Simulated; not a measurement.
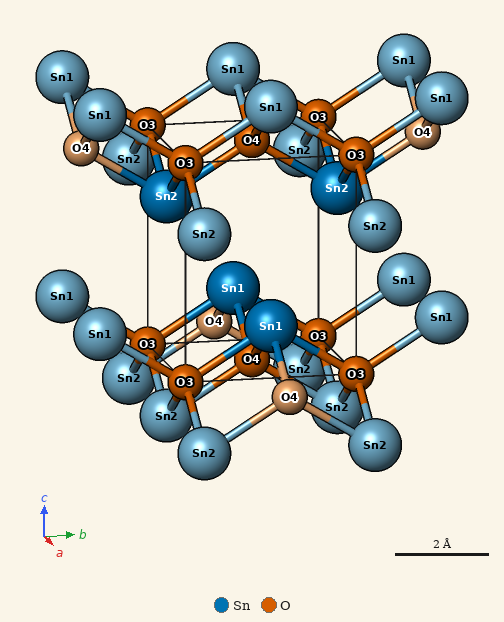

**Figure 1.** The input geometry (ball-and-stick view of the cell of the calculation, seen slightly off an axis; neighbours outside the cell are drawn fainter; atoms are numbered from 1 in the order of the input). An atom can appear more than once, as a periodic image.

SnO: field-gradient calculation

- system: SnO (4 atoms in the cell)
- method: DFT, PBEsol, all-electron PAW with datasets made for the crystal, scalar-relativistic, no spin polarisation

The structure derives from an entry of the Crystallography Open Database. It belongs to a series of runs on one base structure; here: equal xx and yy strain of -1 %, crystal datasets. Figures and captions count atoms from 1; the log counts them from 0 in places.

Input:
```yaml
crystal:
  lattice:
    - [3.76398, 0.0, 0.0]
    - [0.0, 3.76398, 0.0]
    - [0.0, 0.0, 4.836]
  atoms:
    - { symbol: Sn, position: [0.0, 0.5, 0.2385] }
    - { symbol: Sn, position: [0.5, 0.0, 0.7615] }
    - { symbol: O, position: [0.0, 0.0, 0.0] }
    - { symbol: O, position: [0.5, 0.5, 0.0] }
kpoints:
  mp_grid: { grid: [8, 8, 6] }
scf:
  occupations: { method: fermi_dirac, width: 0.01 }
hamiltonian:
  xc: pbesol
  pseudopotentials: { kind: all_electron, datasets: crystal }
output:
  forces: true
  stress: true
  eigenvalues: true
  efg: { contact_densities: true }
```

Command:
```bash
dft run input.yaml --threads 1 --pin off --max-ram 6144MiB --backend cpu --events-out ev --progress --plain --runs-dir out
```

The program's output:
```
hamiltonian.pseudopotentials.datasets: crystal makes datasets for this crystal and solves the spheres of its atoms anew in each pass: cutoff 360.0 eV, the density's 1440.0 eV; recipe f79a9c5542e0.33, for an error of 0.50 meV an atom under PBE, 2.0 meV for the cell; an energy difference from a run of another recipe may be off by several times the error for the cell, under r2SCAN by more, where some 0.1 meV an atom stays at smaller errors; O in spheres of 0.995 Å, 6 of its electrons in bands; Sn in spheres of 1.207 Å, 14 of its electrons in bands, 8 on its site; only band paths and densities of states list, in semicore columns, the levels of the semicore shells that are solved separately: 4s of Sn, 4p of Sn
Sn: output.efg is read without spin–orbit coupling, which moves field gradients at and beside such atoms by some per cent and up to a factor of two; PAW files take it under magnetization.noncollinear and magnetization.spin_orbit
Engine: dft, x86_64-unknown-linux-gnu
Pseudopotentials: kind: all_electron
Pseudopotential: Sn, paw, valence charge 22, recommended cutoff 360 eV (normal), crystal/all_electron/pbesol/scalar/gaussian/Sn, Koelling and Harmon's equation, gaussian nucleus
Pseudopotential: O, paw, valence charge 6, recommended cutoff 360 eV (normal), crystal/all_electron/pbesol/scalar/gaussian/O, Koelling and Harmon's equation, gaussian nucleus
Functional definition: PBEsol
  exchange = pbesol_x
  correlation = pbesol_c
Crystal: 4 atoms, lattice volume = 68.514 Å³
Basis set: ecut = 360 eV, 1035 PW (Γ), exchange–correlation on 48×48×60 points (8 copies of the dense FFT grid, shifted against one another)
Bands: 24, of which v1, the nominal top of the filled ones, is band 20 counted from 1 (19 counted from 0)
Symmetry: 16 space group operations
Space group: P4/nmm (ITA 129), of the structure as read, at distance tolerance 4.1e-5 Å
k-points: 60 of 384
Non-local potential: Sn, projectors of the file, l = 0: 1, l = 1: 1, l = 2: 2
Non-local potential: O, projectors of the file, l = 0: 1, l = 1: 2
PAW form: soft (Blöchl's): semilocal exchange-correlation on the pseudo side does not see the compensation charge
PAW one-centre angular grid: Sn, 590 points (default); XC on its mesh's 1821 points in the sphere
PAW one-centre angular grid: O, 110 points (default); XC on its mesh's 1943 points in the sphere
Initial density: superposition of atomic densities (neutral atoms: chi_scale 0, normalization atom)
Initial wavefunctions: pseudopotential atomic-orbital guess
Functional: x = pbesol(κ = 0.804, μ = 0.12345679012345678), c = pbesol(β = 0.046)
iter 1 solved again at ethr=3.16e-2 eV; its pass at ethr=1.00e-1 eV (dr2=1.26e1 eV) is discarded
SCF iter   1: F=—  HF=-340116.898823 eV  |F-HF|=—  |Δ(HF+E_count)|=         —  Δρ=1.31e-1  dr2=1.28e1  ethr=3.16e-2  ⟨swp⟩=2.0  Hψ=6683  notcnv=0
preconditioner: auto → Resta (q_TF=auto, 2.494 Å⁻¹)  ε∞=3.4  [insulator: Δε(μ)=0.833 eV  Ē_g=18.361 eV  σ=0.010 eV  W_gap=1.00  n_scr=18 (ndim 8)  ℏωp=28.4 eV  f_vac=0.000  D(μ)=0.00/eV (n_scr^D=0)  ε∞_Penn≈3.4]
iter 2 solved again at ethr=1.73e-3 eV; its pass at ethr=3.16e-2 eV (dr2=6.91e-1 eV) is discarded
SCF iter   2: F=—  HF=-340114.046985 eV  |F-HF|=—  |Δ(HF+E_count)|=    2.85e0  Δρ=4.86e-2  dr2=7.07e-1  ethr=1.73e-3  ⟨swp⟩=2.5  Hψ=6594  notcnv=0  defer=9
preconditioner: auto → Kerker (q_TF=auto, 2.494 Å⁻¹)  [metal: Δε(μ)=0.021 eV  Ē_g=18.054 eV  σ=0.010 eV  W_gap=0.47  n_scr=18 (ndim 8)  ℏωp=28.4 eV  f_vac=0.000  D(μ)=0.54/eV (n_scr^D=0)]
SCF iter   3: F=—  HF=-340113.855963 eV  |F-HF|=—  |Δ(HF+E_count)|=   1.91e-1  Δρ=2.01e-2  dr2=2.27e-1  ethr=1.73e-3  ⟨swp⟩=3.1  Hψ=3557  notcnv=0  defer=2
SCF iter   4: F=—  HF=-340113.807546 eV  |F-HF|=—  |Δ(HF+E_count)|=   4.84e-2  Δρ=5.59e-3  dr2=1.20e-2  ethr=5.67e-4  ⟨swp⟩=2.8  Hψ=3367  notcnv=0  defer=4
SCF iter   5: F=—  HF=-340113.812594 eV  |F-HF|=—  |Δ(HF+E_count)|=   5.05e-3  Δρ=1.34e-3  dr2=1.15e-3  ethr=3.01e-5  ⟨swp⟩=3.4  Hψ=3103  notcnv=0  defer=14
SCF iter   6: F=—  HF=-340113.812760 eV  |F-HF|=—  |Δ(HF+E_count)|=   1.66e-4  Δρ=6.08e-4  dr2=3.50e-4  ethr=2.87e-6  ⟨swp⟩=3.5  Hψ=4240  notcnv=0  defer=10
SCF iter   7: F=—  HF=-340113.812815 eV  |F-HF|=—  |Δ(HF+E_count)|=   5.50e-5  Δρ=2.63e-4  dr2=6.60e-5  ethr=8.75e-7  ⟨swp⟩=2.8  Hψ=2802  notcnv=0  defer=5
SCF iter   8: F=—  HF=-340113.812854 eV  |F-HF|=—  |Δ(HF+E_count)|=   3.89e-5  Δρ=1.22e-4  dr2=1.36e-5  ethr=1.65e-7  ⟨swp⟩=3.1  Hψ=3332  notcnv=0  defer=4
SCF iter   9: F=—  HF=-340113.812854 eV  |F-HF|=—  |Δ(HF+E_count)|=   3.47e-8  Δρ=4.60e-5  dr2=1.75e-6  ethr=3.40e-8  ⟨swp⟩=2.5  Hψ=2713  notcnv=0  defer=4
SCF iter  10: F=-340113.812853 eV  HF=-340113.812853 eV  |F-HF|=6.52e-9  |Δ(HF+E_count)|=   2.40e-7  Δρ=8.62e-6  dr2=6.13e-8  ethr=4.38e-9  ⟨swp⟩=3.1  Hψ=2995  notcnv=0  defer=3
SCF 1 converged in 10 iterations: F = -340113.812849 eV  dr2 = 6.13e-8
  Residual-converged pass: ⟨swp⟩=4.0  Hψ=3953  notcnv=0  max |occ|·‖R‖ = 6.7e-6 eV (tolerance 6.7e-6 eV)  dr2=6.10e-8  dr2_onsite=1.10e-8  max |Δocc| = 9.2e-11
  greatest PAW one-centre occupation: 0.980 electrons in one spin orbital (limit 2), on the Sn atom at site 1 (counted from 0), in its partial waves of l = 2
```

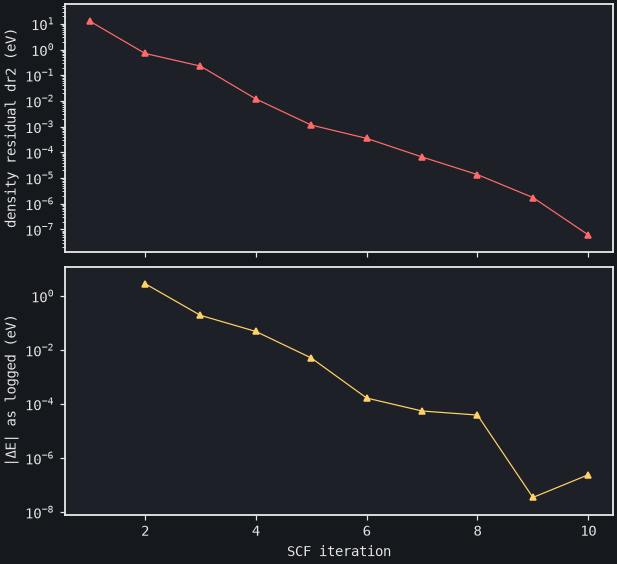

**Figure 2.** Convergence of the self-consistent field: density residual dr2 and size of the energy change against the SCF iteration. The residual falls at every step.

```
SCF converged after 10 iterations
Free energy (F): -340113.812849 eV
Harris-Foulkes:  -340113.812849 eV  (|F-HF|=6.52e-9)
Internal energy: -340113.812691 eV  (E = F + TS)
E sigma→0 (E₀):  -340113.812770 eV
Entropy (-TS):   -0.000158 eV (-0.040 meV/atom)
Past the cutoff: the bands carry plane waves up to 1.75 times it, of which those up to 1.5 times it add -0.000176 eV an atom, each by itself; the spheres take 0.000332 eV an atom off the energy for waves past 1.75 times it
By the cutoff:   a pressure is off by up to 0.008 GPa (1.2 times the spheres' own share and the shells' term, over an atom's volume, and 0.004 GPa: a bound that held against runs at twice the plane waves)
Past the cutoffs: a stress includes 0.0033 GPa for waves and charges beyond them, in addition to the slope of what the spheres take
In the spheres:  the bands' charges fall short by 2.7e-6 e at most (sound up to 1e-3), those of shells solved beside the bands by 1.1e-7 e (sound up to 5e-4)
Fermi energy:    12.625016 eV
--- Per-component energies (eV) ---
  E_band       = -83.768380
  E_kinetic    = 600.907096
  E_local      = -8922.125601  (includes V_loc(G=0)·N_el)
  E_nonlocal   = 643.944424
  E_hartree    = 4221.490396
  E_xc         = -260.506431
  E_vxc        = -322.976157  (∫ρ·V_xc dr)
  E_paw        = -345697.970502  (= ΣΔE_a)
  E_vpaw       = -16941.479754  (= ΣTr[D̂ρ^β])
  E_ewald      = -7114.525932
  E_smearing   = -0.000158  (= −TS)
  E_closure    = 16414.973860  (closes the sum)
  Σ components = -340113.812849   (vs F -340113.812849, Δ=0.00e0)
  The terms above E_closure are by the made datasets' own strengths, without shells solved beside the bands.
--- Forces (eV/Å), atoms counted from 1 ---
  atom   1  Sn     0.00000000     0.00000000     0.31109748
  atom   2  Sn    -0.00000000     0.00000000    -0.31109748
  atom   3  O      0.00000000     0.00000000    -0.00000000
  atom   4  O     -0.00000000     0.00000000     0.00000000
  max |Σ_I F_I| component: 1.39e-17 eV/Å
--- Stress (GPa, compression-positive) ---
        2.603901       0.000000      -0.000000
        0.000000       2.603901      -0.000000
       -0.000000      -0.000000       0.967968
  P = ⅓ Tr σ = 2.0586 GPa (20.586 kbar)
  It holds what live shells' own plane waves past their cutoff add
--- PAW observables at the nuclei: V_zz in 10²¹ V/m², potentials from the cell's mean, atoms counted from 1 ---
  atom   1  Sn V_zz =   -17.521015   η = 0.0000   by run symmetry: allowed
            electrostatic potential = -8171.291802 V   contact ρ = 1234531.219002 e/Å³
  atom   2  Sn V_zz =   -17.521015   η = -0.0000   by run symmetry: allowed
            electrostatic potential = -8171.291802 V   contact ρ = 1234531.219002 e/Å³
  atom   3  O  V_zz =    +0.530266   η = 0.0000   by run symmetry: allowed
            electrostatic potential = -624.636745 V   contact ρ = 2146.061643 e/Å³
  atom   4  O  V_zz =    +0.530266   η = 0.0000   by run symmetry: allowed
            electrostatic potential = -624.636745 V   contact ρ = 2146.061643 e/Å³
--- Band table (eV; the first three rows and the last of 60) ---
  k-point 0: bands = ["-9.4866", "-9.0013", "-9.0006", "-9.0006", "-8.9421", "-8.9382", "-8.8842", "-8.8825", "-8.8590", "-8.8590", "-7.8845", "-4.9855", "4.6253", "5.7112", "6.0633", "6.0633", "8.9318", "9.2943", "9.2943", "12.6390", "14.7402", "16.8308", "17.2644"]
  k-point 1: bands = ["-9.4821", "-9.0058", "-8.9938", "-8.9938", "-8.9388", "-8.9347", "-8.8878", "-8.8858", "-8.8667", "-8.8667", "-7.8743", "-4.9857", "3.9685", "6.0913", "6.0913", "6.6611", "8.9151", "9.2904", "9.2904", "12.3654", "14.3997", "16.4950", "16.4950"]
  k-point 2: bands = ["-9.4730", "-9.0152", "-8.9769", "-8.9769", "-8.9304", "-8.9251", "-8.8978", "-8.8942", "-8.8853", "-8.8853", "-7.8538", "-4.9860", "3.3217", "6.1489", "6.1489", "8.1648", "8.8822", "9.2817", "9.2817", "11.3616", "14.2172", "15.7464", "15.7464"]
  k-point 59: bands = ["-9.4138", "-9.4138", "-8.9565", "-8.9565", "-8.9249", "-8.9249", "-8.8967", "-8.8967", "-8.8535", "-8.8535", "-5.9280", "-5.9280", "3.3067", "3.3067", "6.7168", "6.7168", "9.8027", "9.8027", "9.9736", "9.9736", "14.8065", "14.8065", "16.5622"]
```

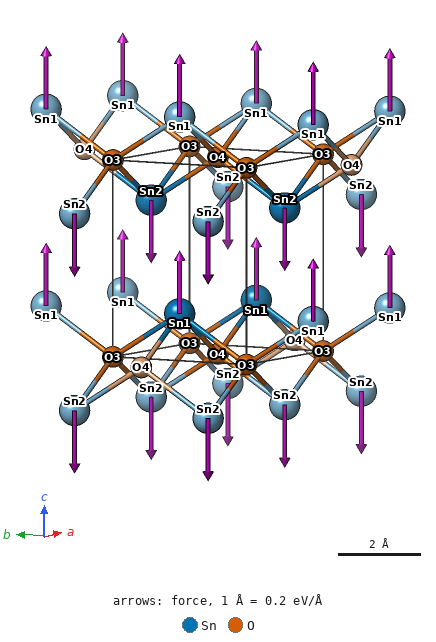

**Figure 3.** Forces on the atoms as pink arrows (ball-and-stick view of the cell of the calculation, seen at an oblique angle; neighbours outside the cell are drawn fainter; atoms are numbered from 1 in the order of the input). The largest act on Sn1, Sn2 (0.31 eV/Å). The geometry is not a stationary point of this energy.

Results in brief:

```json
{"quantity": "outcome", "value": "converged"}
{"quantity": "space group (tolerance 0.01 Å)", "value": "P4/nmm (129)"}
{"quantity": "electrons in bands (core shells apart)", "value": "40"}
{"quantity": "free energy", "value": "−340113.8128 eV"}
{"quantity": "Fermi energy", "value": "12.625 eV"}
{"quantity": "pressure", "value": "2.06 GPa"}
{"quantity": "field gradient V_zz (10²¹ V/m²)", "value": "Sn −17.52, Sn −17.52, O 0.53, O 0.53"}
{"quantity": "largest force (length of the vector)", "value": "0.311 eV/Å"}
{"quantity": "hardware", "value": "1 thread of Intel Xeon (Granite Rapids), 64 GiB of memory available, shared host"}
{"quantity": "wall time", "value": "13 s"}
{"quantity": "peak memory", "value": "0.79 GiB"}
```

Notes:

The program warns: the field gradients leave out spin–orbit coupling.
